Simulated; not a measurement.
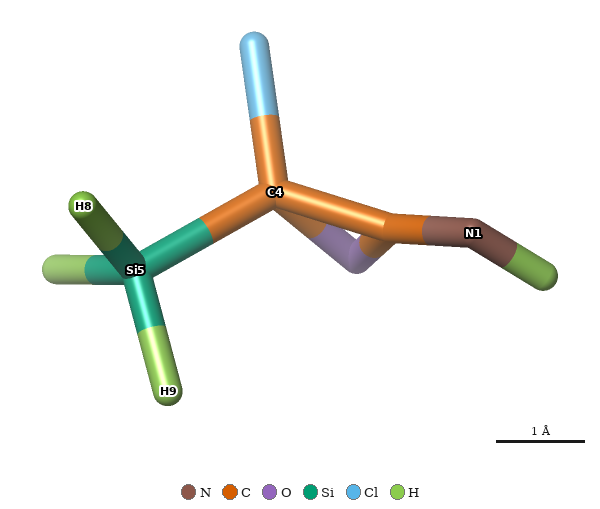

Fig. 1: The starting structure (stick view, seen at a tilt; atoms are numbered from 1 in the order of the input).

# C₂H₄ClNOSi: molecular dynamics (part 1 of 2)

C₂H₄ClNOSi, computed with RKS revPBE/def2-SVP.

The geometry comes from this level: PBE0-D4/def2-TZVP. Figures and captions count atoms from 1; the log counts them from 0 in places.

## Input file
```yaml
crystal:
  periodic: [false, false, false]
  atoms:
    - {symbol: N, position_ang: [-2.026055, -1.318422, 0.208872]}
    - {symbol: C, position_ang: [-1.048473, -0.629772, 0.538643]}
    - {symbol: O, position_ang: [-0.086859, -0.497033, 1.467826]}
    - {symbol: C, position_ang: [-0.160493, 0.475539, 0.338746]}
    - {symbol: Si, position_ang: [1.316944, 0.480175, -0.842916]}
    - {symbol: Cl, position_ang: [-0.718399, 2.068869, 0.794122]}
    - {symbol: H, position_ang: [-2.197021, -2.078798, 0.865053]}
    - {symbol: H, position_ang: [0.911268, 1.203582, -2.069285]}
    - {symbol: H, position_ang: [1.658751, -0.931260, -1.136034]}
    - {symbol: H, position_ang: [2.433437, 1.175920, -0.162127]}
basis:
  gaussian: {orbitals: def2-SVP}
hamiltonian: {xc: {name: revPBE}}
md: {timestep: 0.5 fs, n_steps: 20, ensemble: nvt_nose_hoover, temperature: 300, initial_velocities: maxwell_boltzmann, seed: 583}
```

Machine: 4 threads of Intel Xeon, 15 GiB of memory available, shared host.

Launch command:
```bash
dft run in.yaml --threads 4 --pin off --events-out ev --progress --plain --max-ram 10444MiB
```

## What the program printed
```
Functional definition: revPBE
  name "revPBE"
  cite "Zhang & Yang, Phys. Rev. Lett. 80, 890 (1998) doi:10.1103/PhysRevLett.80.890"
  cite "Perdew, Burke & Ernzerhof, Phys. Rev. Lett. 77, 3865 (1996) doi:10.1103/PhysRevLett.77.3865"
  parameter kappa = 1.245
  parameter beta = 0.06672455060314922
  exchange = pbe_x(kappa = kappa, mu = beta*pi^2/3)
  correlation = pbe_c(beta = beta)
1254 factors; their error is unknown
mean field evaluation 1: about -26051.5914 eV, gradient 5.5e1 eV
mean field evaluation 2: about -26034.7126 eV, gradient 9.6e1 eV
mean field evaluation 4: about -26057.8496 eV, gradient 1.5e1 eV
mean field evaluation 8: about -26058.3237 eV, gradient 1.1e-1 eV
mean field evaluation 16: about -26058.2344 eV, gradient 6.4e-4 eV
mean field -26058.23443401 eV, -957.6224525443 hartree, gradient 2.1e-5 eV, S^2 0.000000; 0 other end points of the search recorded, 0 dependent functions left out
the calculation of the forces begins
reference -26058.23447626 eV, -957.6224540969 hartree; 31, 31 occupied and 81, 81 virtual orbitals, 1254 factors
md step     0: t =     0.00 fs  T =   300.0 K  F+E_penalty+E_count = -26058.23443401 eV  E_kin = 0.310224 eV  conserved = -26057.92421002 eV  (29 SCF iters)
these checks for a lower state are left out or cut short: starts, cluster_reference, orbital_swaps, neighbouring_geometries, increment
1254 factors; their error is unknown
mean field -26058.23353669 eV, -957.6224195685 hartree, gradient 6.3e-6 eV, S^2 0.000000; 0 other end points of the search recorded, 0 dependent functions left out
[... from here on the field's lines of each further geometry are left out, up to the last ...]
md step     1: t =     0.50 fs  T =   299.2 K  F+E_penalty+E_count = -26058.23353669 eV  E_kin = 0.309355 eV  conserved = -26057.92418162 eV  (33 SCF iters)
md step     2: t =     1.00 fs  T =   296.7 K  F+E_penalty+E_count = -26058.23100173 eV  E_kin = 0.306863 eV  conserved = -26057.92413873 eV  (33 SCF iters)
md step     3: t =     1.50 fs  T =   293.4 K  F+E_penalty+E_count = -26058.22752141 eV  E_kin = 0.303440 eV  conserved = -26057.92408191 eV  (34 SCF iters)
md step     4: t =     2.00 fs  T =   290.1 K  F+E_penalty+E_count = -26058.22399422 eV  E_kin = 0.299975 eV  conserved = -26057.92402019 eV  (34 SCF iters)
md step     5: t =     2.50 fs  T =   287.6 K  F+E_penalty+E_count = -26058.22139107 eV  E_kin = 0.297425 eV  conserved = -26057.92396833 eV  (33 SCF iters)
md step     6: t =     3.00 fs  T =   286.8 K  F+E_penalty+E_count = -26058.22051883 eV  E_kin = 0.296579 eV  conserved = -26057.92394350 eV  (33 SCF iters)
md step     7: t =     3.50 fs  T =   288.0 K  F+E_penalty+E_count = -26058.22176263 eV  E_kin = 0.297812 eV  conserved = -26057.92395617 eV  (33 SCF iters)
md step     8: t =     4.00 fs  T =   291.0 K  F+E_penalty+E_count = -26058.22492180 eV  E_kin = 0.300924 eV  conserved = -26057.92400647 eV  (33 SCF iters)
md step     9: t =     4.50 fs  T =   295.1 K  F+E_penalty+E_count = -26058.22920193 eV  E_kin = 0.305129 eV  conserved = -26057.92408462 eV  (34 SCF iters)
md step    10: t =     5.00 fs  T =   299.0 K  F+E_penalty+E_count = -26058.23336161 eV  E_kin = 0.309203 eV  conserved = -26057.92417392 eV  (33 SCF iters)
md step    11: t =     5.50 fs  T =   301.5 K  F+E_penalty+E_count = -26058.23596671 eV  E_kin = 0.311731 eV  conserved = -26057.92425563 eV  (33 SCF iters)
md step    12: t =     6.00 fs  T =   301.1 K  F+E_penalty+E_count = -26058.23568583 eV  E_kin = 0.311396 eV  conserved = -26057.92431326 eV  (34 SCF iters)
md step    13: t =     6.50 fs  T =   297.1 K  F+E_penalty+E_count = -26058.23156777 eV  E_kin = 0.307261 eV  conserved = -26057.92433344 eV  (34 SCF iters)
md step    14: t =     7.00 fs  T =   289.1 K  F+E_penalty+E_count = -26058.22326135 eV  E_kin = 0.298983 eV  conserved = -26057.92430859 eV  (34 SCF iters)
md step    15: t =     7.50 fs  T =   277.5 K  F+E_penalty+E_count = -26058.21113483 eV  E_kin = 0.286930 eV  conserved = -26057.92423997 eV  (35 SCF iters)
md step    16: t =     8.00 fs  T =   263.2 K  F+E_penalty+E_count = -26058.19625247 eV  E_kin = 0.272152 eV  conserved = -26057.92413991 eV  (35 SCF iters)
md step    17: t =     8.50 fs  T =   247.8 K  F+E_penalty+E_count = -26058.18018093 eV  E_kin = 0.256198 eV  conserved = -26057.92402966 eV  (31 SCF iters)
md step    18: t =     9.00 fs  T =   232.8 K  F+E_penalty+E_count = -26058.16464875 eV  E_kin = 0.240769 eV  conserved = -26057.92393439 eV  (35 SCF iters)
md step    19: t =     9.50 fs  T =   219.8 K  F+E_penalty+E_count = -26058.15114911 eV  E_kin = 0.227338 eV  conserved = -26057.92387560 eV  (35 SCF iters)
the calculation of the forces begins
reference -26058.14066128 eV, -957.6190064598 hartree; 31, 31 occupied and 81, 81 virtual orbitals, 1254 factors
1254 factors; their error is unknown
mean field evaluation 192: about -26058.2310 eV, gradient 1.1e-1 eV
mean field -26058.14061865 eV, -957.6190048934 hartree, gradient 1.8e-5 eV, S^2 0.000000; 1 other end points of the search recorded, 0 dependent functions left out
the calculation of the forces begins
reference -26058.14066128 eV, -957.6190064598 hartree; 31, 31 occupied and 81, 81 virtual orbitals, 1254 factors
md step    20: t =    10.00 fs  T =   209.7 K  F+E_penalty+E_count = -26058.14061865 eV  E_kin = 0.216836 eV  conserved = -26057.92385983 eV  (32 SCF iters)
```

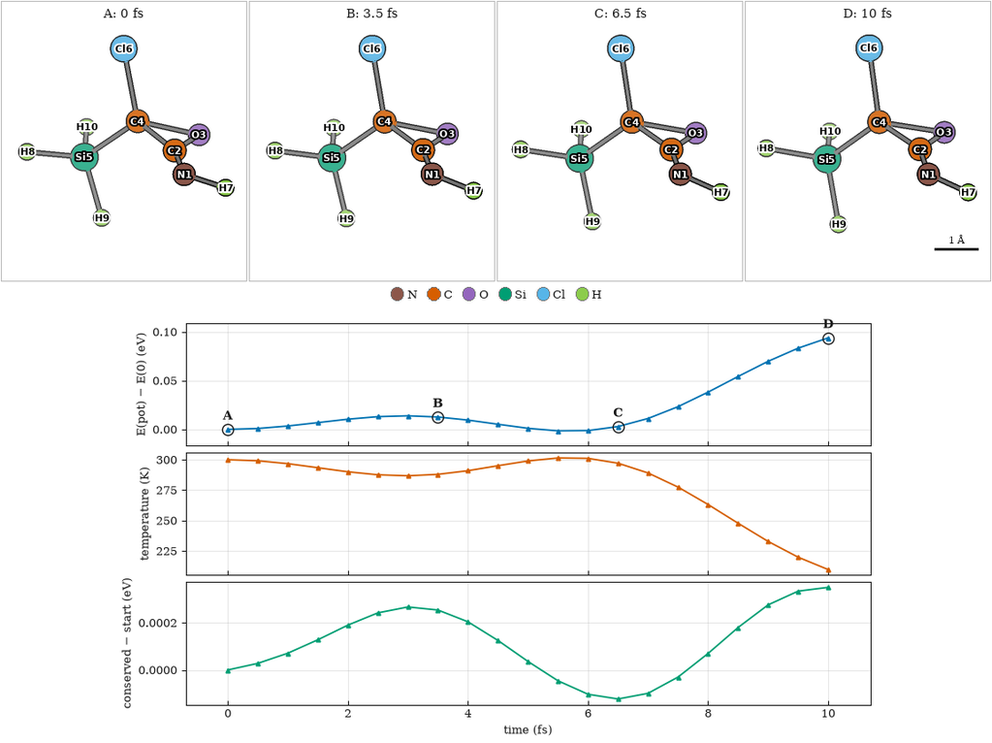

Fig. 2: Frames of the molecular dynamics (ball-and-stick, seen at a tilt) above the curves, on which the letters mark them. The trajectory kept here has 21 frames over 10 fs. The temperature starts at 300 K, ranges from 210 to 301 K and averages 267 K over the second half. The potential energy ends 0.094 eV above its first value. The conserved quantity stays within 0.00047 eV. After an unweighted best fit of the last frame on the first, the root-mean-square displacement is 0.10 Å, and H9 has moved furthest (0.16 Å).

```
Total energy: -26058.14066128 eV, -957.6190064598 hartree
Atom 0 at    -2.065822    -1.320005     0.204285 Å, force     0.966718     0.676427    -0.190390 eV/Å
Atom 1 at    -1.066695    -0.620419     0.573944 Å, force    -0.269247    -0.592508    -0.180663 eV/Å
Atom 2 at    -0.082404    -0.461451     1.524036 Å, force    -0.297023    -0.398733    -0.936488 eV/Å
Atom 3 at    -0.177373     0.485802     0.272693 Å, force     0.166993    -0.157651     1.014535 eV/Å
Atom 4 at     1.378193     0.463447    -0.881814 Å, force    -0.381359    -0.054618    -1.075524 eV/Å
Atom 5 at    -0.749067     2.061584     0.822725 Å, force     0.048808     0.580248    -0.337406 eV/Å
Atom 6 at    -2.180332    -2.153828     0.781774 Å, force    -0.231988    -0.274350     0.563478 eV/Å
Atom 7 at     0.999657     1.339137    -2.103060 Å, force     0.171397    -0.476060     0.538064 eV/Å
Atom 8 at     1.715859    -0.976016    -1.353565 Å, force    -0.252930     0.707087     0.367448 eV/Å
Atom 9 at     2.543416     1.105950    -0.211651 Å, force     0.078631    -0.009842     0.236946 eV/Å
Dipole moment:     0.306540    -0.097690    -0.064355 e Å
```

## Trajectory as extended XYZ (Å, eV, eV/Å), 21 frames, from step=0 to step=20
```
10
Properties=species:S:1:pos:R:3:forces:R:3 step=0 time_fs=0.0 energy=-26058.23443 temperature=300.0
N    -2.0261   -1.3184    0.2089   -1.1979  -0.4596  -0.8433
C    -1.0485   -0.6298    0.5386    0.1111   0.1313  -0.0618
O    -0.0869   -0.4970    1.4678    0.7287  -0.3307   1.0661
C    -0.1605    0.4755    0.3387    0.2605   0.2866  -0.3509
Si    1.3169    0.4802   -0.8429    0.1049   0.0349  -0.0778
Cl   -0.7184    2.0689    0.7941   -0.2454   0.8164   0.1680
H    -2.1970   -2.0788    0.8651   -0.1247  -0.4693   0.3923
H     0.9113    1.2036   -2.0693   -0.0564   0.1645  -0.3226
H     1.6588   -0.9313   -1.1360    0.1183  -0.3309  -0.1015
H     2.4334    1.1759   -0.1621    0.3011   0.1567   0.1315
10
Properties=species:S:1:pos:R:3:forces:R:3 step=1 time_fs=0.5 energy=-26058.23354 temperature=299.2
N    -2.0267   -1.3172    0.2093   -1.2181  -0.5494  -0.8181
C    -1.0496   -0.6291    0.5403    0.1679   0.1434  -0.0271
O    -0.0872   -0.4948    1.4702    0.6989  -0.3345   0.9743
C    -0.1620    0.4756    0.3351    0.2869   0.2892  -0.2786
Si    1.3197    0.4789   -0.8451    0.1557   0.1889   0.1275
Cl   -0.7198    2.0680    0.7956   -0.2344   0.8128   0.1424
H    -2.1950   -2.0863    0.8587   -0.1168  -0.3923   0.3582
H     0.9181    1.2056   -2.0614   -0.0998   0.2391  -0.4485
H     1.6590   -0.9223   -1.1455    0.1522  -0.4929  -0.1246
H     2.4433    1.1760   -0.1636    0.2076   0.0957   0.0944
10
Properties=species:S:1:pos:R:3:forces:R:3 step=2 time_fs=1.0 energy=-26058.23100 temperature=296.7
N    -2.0276   -1.3161    0.2096   -1.2311  -0.6702  -0.7542
C    -1.0507   -0.6284    0.5420    0.2130   0.1426   0.0080
O    -0.0875   -0.4925    1.4727    0.6640  -0.3369   0.8751
C    -0.1634    0.4758    0.3314    0.3100   0.2894  -0.2024
Si    1.3226    0.4777   -0.8473    0.2123   0.3355   0.3151
Cl   -0.7213    2.0672    0.7970   -0.2226   0.8078   0.1161
H    -2.1933   -2.0948    0.8531   -0.0978  -0.2696   0.2897
H     0.9246    1.2082   -2.0547   -0.1372   0.3048  -0.5563
H     1.6596   -0.9146   -1.1552    0.1810  -0.6349  -0.1452
H     2.4536    1.1763   -0.1648    0.1085   0.0316   0.0540
10
Properties=species:S:1:pos:R:3:forces:R:3 step=3 time_fs=1.5 energy=-26058.22752 temperature=293.4
N    -2.0287   -1.3151    0.2098   -1.2318  -0.8079  -0.6629
C    -1.0518   -0.6277    0.5436    0.2445   0.1285   0.0415
O    -0.0877   -0.4904    1.4753    0.6246  -0.3381   0.7701
C    -0.1648    0.4759    0.3276    0.3297   0.2875  -0.1233
Si    1.3254    0.4765   -0.8494    0.2701   0.4670   0.4734
Cl   -0.7228    2.0665    0.7985   -0.2100   0.8013   0.0892
H    -2.1918   -2.1039    0.8483   -0.0719  -0.1148   0.1994
H     0.9308    1.2115   -2.0493   -0.1663   0.3566  -0.6391
H     1.6607   -0.9084   -1.1652    0.2026  -0.7476  -0.1611
H     2.4642    1.1768   -0.1659    0.0085  -0.0326   0.0128
10
Properties=species:S:1:pos:R:3:forces:R:3 step=4 time_fs=2.0 energy=-26058.22399 temperature=290.1
N    -2.0300   -1.3142    0.2098   -1.2147  -0.9454  -0.5568
C    -1.0528   -0.6270    0.5453    0.2611   0.1012   0.0714
O    -0.0877   -0.4883    1.4780    0.5813  -0.3385   0.6606
C    -0.1661    0.4762    0.3238    0.3460   0.2835  -0.0422
Si    1.3282    0.4753   -0.8515    0.3252   0.5771   0.5923
Cl   -0.7242    2.0658    0.7999   -0.1965   0.7935   0.0618
H    -2.1905   -2.1132    0.8439   -0.0434   0.0552   0.1008
H     0.9366    1.2157   -2.0454   -0.1853   0.3906  -0.6912
H     1.6622   -0.9040   -1.1757    0.2148  -0.8228  -0.1700
H     2.4748    1.1771   -0.1669   -0.0884  -0.0945  -0.0267
10
Properties=species:S:1:pos:R:3:forces:R:3 step=5 time_fs=2.5 energy=-26058.22139 temperature=287.6
N    -2.0315   -1.3135    0.2098   -1.1754  -1.0659  -0.4478
C    -1.0538   -0.6263    0.5470    0.2619   0.0615   0.0962
O    -0.0877   -0.4862    1.4809    0.5348  -0.3385   0.5480
C    -0.1673    0.4765    0.3200    0.3586   0.2773   0.0398
Si    1.3311    0.4742   -0.8536    0.3743   0.6608   0.6645
Cl   -0.7257    2.0652    0.8014   -0.1823   0.7846   0.0341
H    -2.1893   -2.1225    0.8398   -0.0166   0.2232   0.0070
H     0.9420    1.2208   -2.0431   -0.1931   0.4035  -0.7091
H     1.6643   -0.9015   -1.1866    0.2163  -0.8548  -0.1700
H     2.4852    1.1772   -0.1681   -0.1785  -0.1516  -0.0626
```

Timing: the run behind this (10 atoms in its input) needed 15 s on 4 threads of Intel Xeon 6975P-C. The machine was shared with other jobs. The program was a development build.
